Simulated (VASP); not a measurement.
# NbC (Niobocarbide): structure and properties in VASP, part 2 of 4

Aim: relax NbC (Niobocarbide), then compute properties on the relaxed cell. The start is a cell from a database of measured crystal structures.

VASP 6.6.1; PBEsol with D3(BJ); plane waves and PAW (Nb_sv, C).

Still holding for the runs below: This run has no spin polarisation. Its electron count is odd, so without a moment it is a metal by construction.

So far. Step 2 (Relaxing cell and atoms (PBEsol + D3(BJ))): It ends with forces that vanish by symmetry and a pressure of -0.05 GPa. The volume lies -3.5 % from that of the database's start, which holds the thermal and zero-point expansion of its experiment. Step 3 (Second relaxation): It ends with forces that vanish by symmetry and a pressure of -0.06 GPa. The volume moved by under 0.01 %: the run met its threshold at the first step.

**4. Density, ELF and potential (PBEsol + D3(BJ))**

The relaxed cell gets a fresh self-consistent run, on a basis set for its own volume, to fix the density and to check the remaining stress.

Contents of INCAR:

```
SYSTEM = NbC
PREC = Accurate
ENCUT = 520
EDIFF = 1E-06
NELM = 100
ISMEAR = 0
SIGMA = 0.05
LREAL = .FALSE.
ALGO = Normal
GGA = PS
IVDW = 12
NBANDS = 14
LASPH = .TRUE.
LORBIT = 11
LWAVE = .FALSE.
LCHARG = .TRUE.
ISIF = 2
LELF = .TRUE.
LVHAR = .TRUE.
```

Contents of POSCAR:

```
NbC
1.0
    0.0000000000      2.2081761473      2.2081761473
    2.2081761473      0.0000000000      2.2081761473
    2.2081761473      2.2081761473      0.0000000000
Nb C
1 1
Direct
    0.0000000000      0.0000000000      0.0000000000
    0.5000000000      0.5000000000      0.5000000000
```

Contents of KPOINTS:

```
Automatic mesh
0
Gamma
9 9 9
0 0 0
```

PAW data sets: Nb_sv and C (PBE family, release 64).

On the command line:

```console
$ mpirun -np 2 vasp_std
```

The log of the run:

```text
[banner, memory and clock lines left out]
running    2 mpi-ranks, on    1 nodes
 distrk:  each k-point on    2 cores,    1 groups
 distr:  one band on    1 cores,    2 groups

 POSCAR found type information on POSCAR NbC
 POSCAR found :  2 types and       2 ions
 [... a notice as in an earlier step ...]

 LDA part: xc-table for (Slater+PW92), standard interpolation
 POSCAR, INCAR and KPOINTS ok, starting setup
 FFT: planning ... GRIDC
 FFT: planning ... GRID_SOFT
 FFT: planning ... GRID
 WAVECAR not read
 entering main loop
       N       E                     dE             d eps       ncg     rms          rms(c)
DAV:   1     0.145344112815E+03    0.14534E+03   -0.91342E+03   980   0.122E+03
[... 1 cycle as in an earlier step ...]
DAV:   3    -0.250223413513E+02   -0.75044E+01   -0.72786E+01  1432   0.791E+01
DAV:   4    -0.254108428843E+02   -0.38850E+00   -0.38817E+00  1352   0.177E+01
DAV:   5    -0.254280885211E+02   -0.17246E-01   -0.17241E-01  1528   0.281E+00    0.135E+01
DAV:   6    -0.219355333720E+02    0.34926E+01   -0.88230E+00  1488   0.321E+01    0.371E+00
DAV:   7    -0.218460440503E+02    0.89489E-01   -0.49791E-01  1214   0.767E+00    0.259E+00
DAV:   8    -0.218421188447E+02    0.39252E-02   -0.15711E-01  1398   0.370E+00    0.126E+00
DAV:   9    -0.218339920836E+02    0.81268E-02   -0.35059E-02  1166   0.155E+00    0.379E-01
DAV:  10    -0.218341528488E+02   -0.16077E-03   -0.24282E-03  1352   0.535E-01    0.449E-02
DAV:  11    -0.218341362257E+02    0.16623E-04   -0.11680E-04  1432   0.128E-01    0.162E-02
DAV:  12    -0.218341344350E+02    0.17906E-05   -0.49529E-06  1284   0.251E-02    0.270E-03
DAV:  13    -0.218341343884E+02    0.46598E-07   -0.23037E-07   754   0.549E-03
   1 F= -.22791265E+02 E0= -.22789466E+02  d E =-.359775E-02
```

Elapsed: 3.4 s, on 2 MPI ranks of Intel Xeon 6975P-C (Granite Rapids), shared host; peak memory 0.24 GiB.

From OUTCAR (step 4):

```text
The static configuration has the point symmetry O_h .

 Found     35 irreducible k-points:

   NELECT =      17.0000    total number of electrons

 E-fermi :  12.9651

 Edisp (eV)   -0.95713

  Total      -0.00791    -0.00791    -0.00791     0.00000     0.00000     0.00000
  in kB      -0.58836    -0.58836    -0.58836     0.00000     0.00000     0.00000
  external pressure =       -0.59 kB  Pullay stress =        0.00 kB

 POSITION                                       TOTAL-FORCE (eV/Angst)
 -----------------------------------------------------------------------------------
      0.00000      0.00000      0.00000         0.000000     -0.000000      0.000000
      2.20818      2.20818      2.20818        -0.000000      0.000000     -0.000000
 -----------------------------------------------------------------------------------
    total drift:                                0.000000     -0.000000     -0.000000

  FREE ENERGIE OF THE ION-ELECTRON SYSTEM (eV)
  ---------------------------------------------------
  free  energy   TOTEN  =       -22.7912646665 eV

  energy  without entropy=      -22.7876669185  energy(sigma->0) =      -22.78946579

[... 16 parts as in an earlier step ...]
```

Numbers from this step:

```yaml
scf_cycles: 13
```

Valence electrons inside each PAW sphere by angular momentum. Sphere charges, by row:

```
atom  s (e)  p (e)  d (e)  tot (e)
 Nb1  2.173  6.095  2.451    10.72
  C2  0.881  1.546      0    2.427
```

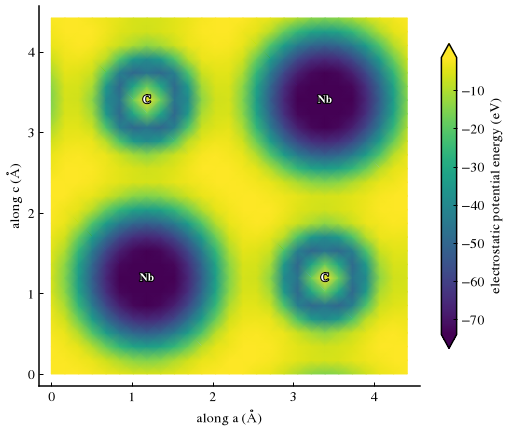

Electrostatic potential energy in the ac plane of the conventional cell at fractional y = 0.000, with atoms of Nb and C within 0.2 Å of it. With pseudopotentials it is smooth inside the atoms' cores, unlike the true potential. The map starts off the cell's origin, so that atoms lie inside it.

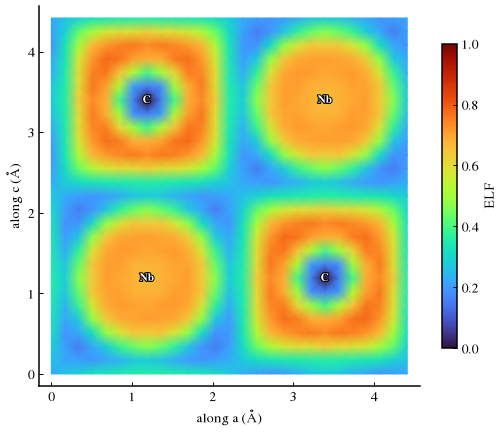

ELF in the ac plane of the conventional cell at fractional y = 0.000, with atoms of Nb and C within 0.2 Å of it. It is the smooth field of the valence electrons, not physical close to the nuclei. The map starts off the cell's origin, so that atoms lie inside it.

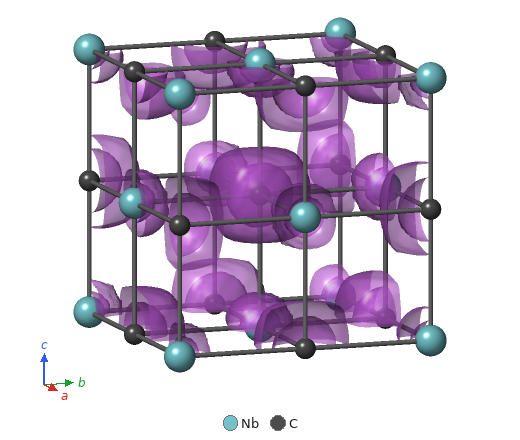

Surface of ELF = 0.7.

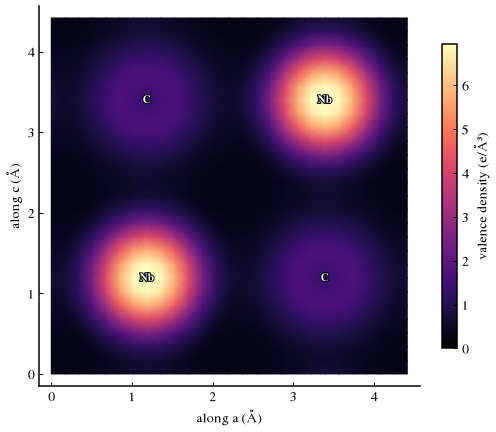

Valence density in the ac plane of the conventional cell at fractional y = 0.000, with atoms of Nb and C within 0.2 Å of it. It is the smooth field of the valence electrons, not physical close to the nuclei. The map starts off the cell's origin, so that atoms lie inside it.

In this run the pressure is -0.06 GPa, small enough to go on.

**5. Band structure (PBEsol + D3(BJ))**

Levels along the symmetry lines show where the bands peak and cross; KPOINTS_OPT computes them in the converged potential.

Contents of INCAR:

```
SYSTEM = NbC
PREC = Accurate
ENCUT = 520
EDIFF = 1E-06
NELM = 100
ISMEAR = 0
SIGMA = 0.05
LREAL = .FALSE.
ALGO = Normal
GGA = PS
IVDW = 12
NBANDS = 20
LASPH = .TRUE.
LORBIT = 11
LWAVE = .FALSE.
LCHARG = .FALSE.
KPAR = 2
```

POSCAR is that of step 4.

KPOINTS is that of step 4.

Contents of KPOINTS_OPT:

```
Line mode
16
Line-mode
Reciprocal
  0.00000000   0.00000000   0.00000000 GAMMA
  0.50000000   0.00000000   0.50000000 X

  0.50000000   0.00000000   0.50000000 X
  0.50000000   0.25000000   0.75000000 W

  0.50000000   0.25000000   0.75000000 W
  0.37500000   0.37500000   0.75000000 K

  0.37500000   0.37500000   0.75000000 K
  0.00000000   0.00000000   0.00000000 GAMMA

  0.00000000   0.00000000   0.00000000 GAMMA
  0.50000000   0.50000000   0.50000000 L

  0.50000000   0.50000000   0.50000000 L
  0.62500000   0.25000000   0.62500000 U

  0.62500000   0.25000000   0.62500000 U
  0.50000000   0.25000000   0.75000000 W

  0.50000000   0.25000000   0.75000000 W
  0.50000000   0.50000000   0.50000000 L

  0.50000000   0.50000000   0.50000000 L
  0.37500000   0.37500000   0.75000000 K

  0.62500000   0.25000000   0.62500000 U
  0.50000000   0.00000000   0.50000000 X
```

On the command line:

```console
$ mpirun -np 2 vasp_std
```

The log of the run:

```text
[... set-up lines as in an earlier step ...]
 entering main loop
       N       E                     dE             d eps       ncg     rms          rms(c)
DAV:   1     0.140519828252E+03    0.14052E+03   -0.81872E+03  1400   0.851E+02
DAV:   2    -0.196638252370E+02   -0.16018E+03   -0.15036E+03  1488   0.313E+02
DAV:   3    -0.252497009206E+02   -0.55859E+01   -0.54697E+01  2044   0.574E+01
DAV:   4    -0.254214754875E+02   -0.17177E+00   -0.17105E+00  1948   0.857E+00
DAV:   5    -0.254282784979E+02   -0.68030E-02   -0.68022E-02  1916   0.146E+00    0.135E+01
DAV:   6    -0.219301923796E+02    0.34981E+01   -0.43346E+00  2200   0.225E+01    0.372E+00
DAV:   7    -0.218489219072E+02    0.81270E-01   -0.49953E-01  1840   0.550E+00    0.264E+00
DAV:   8    -0.218435122448E+02    0.54097E-02   -0.10668E-01  2156   0.288E+00    0.152E+00
DAV:   9    -0.218341253957E+02    0.93868E-02   -0.13117E-02  1956   0.109E+00    0.214E-01
DAV:  10    -0.218341551213E+02   -0.29726E-04   -0.80024E-04  1772   0.250E-01    0.792E-02
DAV:  11    -0.218341344338E+02    0.20687E-04   -0.44997E-05  1924   0.599E-02    0.141E-02
DAV:  12    -0.218341345326E+02   -0.98819E-07   -0.23095E-06  1644   0.139E-02
   1 F= -.22791265E+02 E0= -.22789466E+02  d E =-.359711E-02
 Start KPOINTS_OPT (optional k-point list driver)
k-point batch [1-35\160]
       N       E                     dE             ncg
DAV:   1     0.103755789713E+04   -0.20513E+05     1400
DAV:   2    -0.444742059391E+04   -0.54850E+04     1440
DAV:   3    -0.462426771614E+04   -0.17685E+03     2140
DAV:   4    -0.463057610500E+04   -0.63084E+01     1748
DAV:   5    -0.463080794771E+04   -0.23184E+00     2000
DAV:   6    -0.463080994384E+04   -0.19961E-02     1792
DAV:   7    -0.463080997108E+04   -0.27238E-04     2040
DAV:   8    -0.463080997125E+04   -0.17108E-06     1364
[...]
k-point batch [141-160\160]
       N       E                     dE             ncg
DAV:   1     0.101010720990E+05   -0.15173E+05      800
DAV:   2     0.704105649202E+04   -0.30600E+04      832
DAV:   3     0.694252032976E+04   -0.98536E+02     1276
DAV:   4     0.693959783336E+04   -0.29225E+01     1008
DAV:   5     0.693951485355E+04   -0.82980E-01     1140
DAV:   6     0.693951354312E+04   -0.13104E-02     1068
DAV:   7     0.693951349846E+04   -0.44655E-04     1084
DAV:   8     0.693951349824E+04   -0.21969E-06      864
```

Elapsed: 9 s, on 2 MPI ranks; peak memory 0.31 GiB; 16 s of CPU time.

Parts of OUTCAR (step 5):

```text
   k-points           NKPTS =     35   k-points in BZ     NKDIM =     35   number of bands    NBANDS=     20

   NELECT =      17.0000    total number of electrons

 E-fermi :  12.9652

 k-point     1 :       0.0000    0.0000    0.0000
  band No.  band energies     occupation
    ...
      7      11.6091      2.00000
      8      11.6091      2.00000
      9      12.7471      2.00000
     10      12.7471      2.00000
     11      12.7471      2.00000
     12      13.3851      0.00000
     13      13.3851      0.00000
     14      21.0324      0.00000
     15      22.9089      0.00000
     16      35.8858      0.00000
    ...

 Edisp (eV)   -0.95713

  Total      -0.00992    -0.00992    -0.00992    -0.00000    -0.00000     0.00000
  in kB      -0.73788    -0.73788    -0.73788    -0.00000    -0.00000     0.00000
  external pressure =       -0.74 kB  Pullay stress =        0.00 kB

 POSITION                                       TOTAL-FORCE (eV/Angst)
 -----------------------------------------------------------------------------------
      0.00000      0.00000      0.00000        -0.000000     -0.000000     -0.000000
      2.20818      2.20818      2.20818         0.000000      0.000000      0.000000
 -----------------------------------------------------------------------------------
    total drift:                                0.000000     -0.000000     -0.000000

  FREE ENERGIE OF THE ION-ELECTRON SYSTEM (eV)
  ---------------------------------------------------
  free  energy   TOTEN  =       -22.7912648107 eV

  energy  without entropy=      -22.7876677037  energy(sigma->0) =      -22.78946626

[... 8 parts as in an earlier step ...]

[... 8 further parts left out ...]
```

Spin-orbit coupling is off here; it would split degenerate levels.

This step gave:

* SCF cycles: 12
* bands: 20
* pressure: -0.07379 GPa

The electronic bands at the labelled points (eV, zero at the Fermi level; # counts the bands kept):

```
    point     #1     #2     #3     #4     #5     #6    #7
        Γ  -1.36  -1.36  -1.36  -0.22  -0.22  -0.22  0.42
        X  -4.38  -3.83  -1.28  -1.28   2.16   3.50  3.50
        W  -4.77  -4.46  -4.46   1.64   1.64   3.51  5.51
        K  -5.29  -4.25  -3.57  -0.30   2.69   3.67  5.91
        Γ  -1.36  -1.36  -1.36  -0.22  -0.22  -0.22  0.42
        L  -7.79  -5.29  -5.29   2.32   2.32   3.81  5.86
        U  -5.29  -4.25  -3.57  -0.30   2.69   3.67  5.91
        W  -4.77  -4.46  -4.46   1.64   1.64   3.51  5.51
        L  -7.79  -5.29  -5.29   2.32   2.32   3.81  5.86
        K  -5.29  -4.25  -3.57  -0.30   2.69   3.67  5.91
jump to U  -5.29  -4.25  -3.57  -0.30   2.69   3.67  5.91
        X  -4.38  -3.83  -1.28  -1.28   2.16   3.50  3.50
```

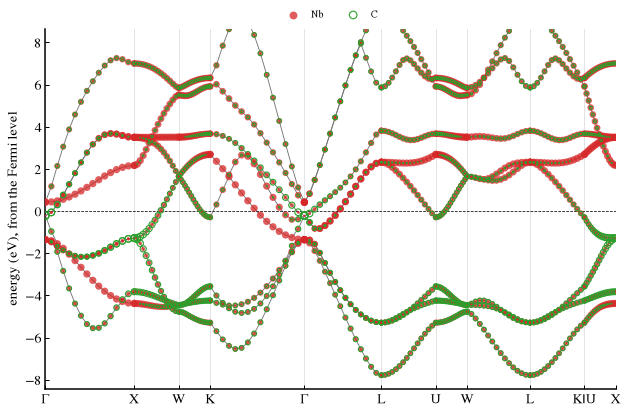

Electronic bands along the path; dots are coloured as in the legend, and their area grows with the weight.

There is no gap at this level.

**6. Density of states (PBEsol + D3(BJ))**

Here the states are counted by energy and projected on the atoms. The mesh is finer than in the run before.

INCAR: that of step 5 with these lines changed.

```diff
@@ -5,3 +5,3 @@
 NELM = 100
-ISMEAR = 0
+ISMEAR = -5
 SIGMA = 0.05
@@ -17 +17,2 @@
 KPAR = 2
+NEDOS = 2001
```

POSCAR is that of step 5.

Contents of KPOINTS:

```
Automatic mesh
0
Gamma
13 13 13
0 0 0
```

On the command line:

```console
$ mpirun -np 2 vasp_std
```

The log of the run:

```text
[... set-up lines as in an earlier step ...]
 entering main loop
       N       E                     dE             d eps       ncg     rms          rms(c)
DAV:   1     0.140302135906E+03    0.14030E+03   -0.84398E+03  3360   0.862E+02
DAV:   2    -0.198189121697E+02   -0.16012E+03   -0.15069E+03  3520   0.313E+02
DAV:   3    -0.252458140806E+02   -0.54269E+01   -0.53219E+01  5008   0.567E+01
DAV:   4    -0.254211450012E+02   -0.17533E+00   -0.17462E+00  4656   0.822E+00
DAV:   5    -0.254245673700E+02   -0.34224E-02   -0.34208E-02  4660   0.114E+00    0.135E+01
DAV:   6    -0.219355267336E+02    0.34890E+01   -0.45099E+00  5332   0.225E+01    0.370E+00
DAV:   7    -0.218622763555E+02    0.73250E-01   -0.49154E-01  4360   0.541E+00    0.263E+00
DAV:   8    -0.218572815920E+02    0.49948E-02   -0.10935E-01  5208   0.288E+00    0.154E+00
DAV:   9    -0.218475238820E+02    0.97577E-02   -0.13181E-02  4600   0.105E+00    0.249E-01
DAV:  10    -0.218474735141E+02    0.50368E-04   -0.94006E-04  4424   0.268E-01    0.823E-02
DAV:  11    -0.218474471338E+02    0.26380E-04   -0.53682E-05  4800   0.630E-02    0.117E-02
DAV:  12    -0.218474474803E+02   -0.34647E-06   -0.21210E-06  4012   0.129E-02
   1 F= -.22804578E+02 E0= -.22804578E+02  d E =0.000000E+00
 -----------------------------------------------------------------------------
|                                                                             |
|           W    W    AA    RRRRR   N    N  II  N    N   GGGG   !!!           |
|           W    W   A  A   R    R  NN   N  II  NN   N  G    G  !!!           |
|           W    W  A    A  R    R  N N  N  II  N N  N  G       !!!           |
|           W WW W  AAAAAA  RRRRR   N  N N  II  N  N N  G  GGG   !            |
|           WW  WW  A    A  R   R   N   NN  II  N   NN  G    G                |
|           W    W  A    A  R    R  N    N  II  N    N   GGGG   !!!           |
|                                                                             |
|     Tetrahedron method does not include variations of the Fermi             |
|     occupations, so forces and stress will be inaccurate. We suggest        |
|     using a different smearing scheme ISMEAR = 1 or 2 for metals in         |
|     relaxations.                                                            |
|                                                                             |
 -----------------------------------------------------------------------------
```

Run time: 6.6 s. Hardware: 2 MPI ranks; peak memory 0.32 GiB; 12 s of CPU time.

Parts of OUTCAR (step 6):

```text
   k-points           NKPTS =     84   k-points in BZ     NKDIM =     84   number of bands    NBANDS=     20

   NELECT =      17.0000    total number of electrons

 E-fermi :  13.0361

 k-point     1 :       0.0000    0.0000    0.0000
  band No.  band energies     occupation
    ...
      7      11.5997      2.00000
      8      11.5997      2.00000
      9      12.7635      2.00000
     10      12.7635      1.89406
     11      12.7635      1.66806
     12      13.3756      0.00000
     13      13.3756      0.00000
     14      21.0407      0.00000
     15      22.9063      0.00000
     16      35.8803      0.00000
    ...

 Edisp (eV)   -0.95713

  Total      -0.01437    -0.01437    -0.01437     0.00000    -0.00000     0.00000
  in kB      -1.06913    -1.06913    -1.06913     0.00000    -0.00000     0.00000
  external pressure =       -1.07 kB  Pullay stress =        0.00 kB

  FREE ENERGIE OF THE ION-ELECTRON SYSTEM (eV)
  ---------------------------------------------------
  free  energy   TOTEN  =       -22.8045777584 eV

  energy  without entropy=      -22.8045777584  energy(sigma->0) =      -22.80457776

[... 7 parts as in an earlier step ...]

[... 10 further parts left out ...]
```

With tetrahedra the forces and stress of a metal are not exact derivatives of the energy.

This step gave:

* irreducible k-points: 84
* free energy (TOTEN): -22.80 eV
* Fermi energy: 13.04 eV
* pressure: -0.1069 GPa
* DOS at the Fermi level: 0.7051 states/eV/cell

The density of states has structure finer than the step of the table below, so its rows give means over 1 eV, whole bins alone (the curve runs from -12.0 to 7.95 eV). Peaks (eV: height): total -4.6: 4.73, 2.1: 2.12, 3.4: 5.56, 6.9: 1.49; Nb d -4.5: 1.43, 2.1: 1.57, 3.4: 4.13; C p -4.6: 0.983, 3.4: 0.577; Nb p -10.9: 0.0653, -4.6: 0.280, 6.9: 0.0523; C s -11.3: 0.558, 7.1: 0.144.

States under -12.0 eV and over 7.9 eV are left out. The density of states by energy, zero at the Fermi level; means over each step; values in states/eV/cell:

```csv
energy (eV),total,Nb d,C p,Nb p,C s,Nb s
-11,1.05,0.104,0.00499,0.0525,0.445,0.0213
-10,0.142,0.00684,8.9e-4,0.0109,0.0626,0.00182
-9,0,0,0,0,0,0
-8,0.0231,0.00458,0.00411,2.0e-4,3.3e-4,0.00231
-7,0.401,0.0861,0.0769,0.00652,0.00585,0.0332
-6,0.897,0.207,0.191,0.0247,0.0107,0.0538
-5,2.06,0.660,0.462,0.0808,0.0121,0.0173
-4,1.89,0.619,0.425,0.0790,0.00643,0.00488
-3,0.549,0.186,0.141,0.0144,0.00210,0.00162
-2,0.272,0.0893,0.0704,0.00905,6.3e-4,4.6e-4
-1,0.570,0.243,0.108,0.0131,0.00320,0.00314
0,0.711,0.387,0.0938,0.00716,0.00504,0.00553
1,1.01,0.626,0.108,0.00542,0.00892,0.00728
2,1.58,1.13,0.129,0.00560,0.0121,0.0104
3,1.94,1.32,0.243,0.00990,0.00850,0.0343
4,0.834,0.544,0.115,0.00986,0.0102,0.0132
5,0.588,0.324,0.0872,0.0113,0.0233,0.0210
6,0.692,0.372,0.0893,0.0156,0.0470,0.0234
7,1.18,0.597,0.119,0.0363,0.119,0.0234
```

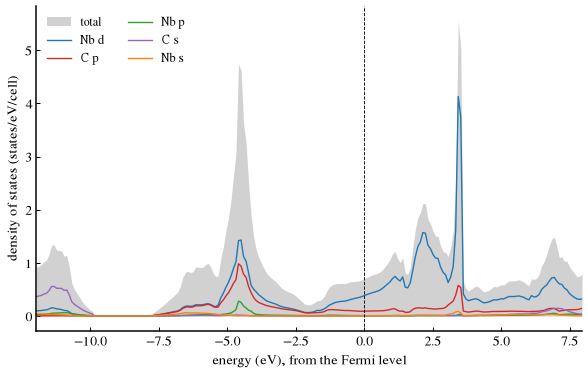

Density of states against energy.

The finer mesh and the other smearing move the Fermi level by +0.07 eV from the 9×9×9 run, one measure of the sampling error in the zero of the bands above. Of the states within 0.3 eV of the Fermi level, the largest shares in the PAW spheres are Nb d 55 % and C p 13 %. The rest lies in smaller channels or between the spheres.

(Part 2 of 4 ends here.)

[Lines on the potential files, build, host, timing and source positions are cut from VASP's logs without a mark.]

[Logs are printed without paths, hosts, clocks, repeated set-up lines and the standing remarks that a program may print on its own settings, such as how far it seeks lower states.]

[Hosts, paths, dates, database ids (printed as entryN), source tags and the programs' standing remarks are cut or masked in the printed files.]

[A measured line is paired with the nearest computed mode of its activity, which favours agreement.]

[In band tables of VASP the shares of atoms and orbitals are scaled to a sum of 1 inside the atoms' spheres.]
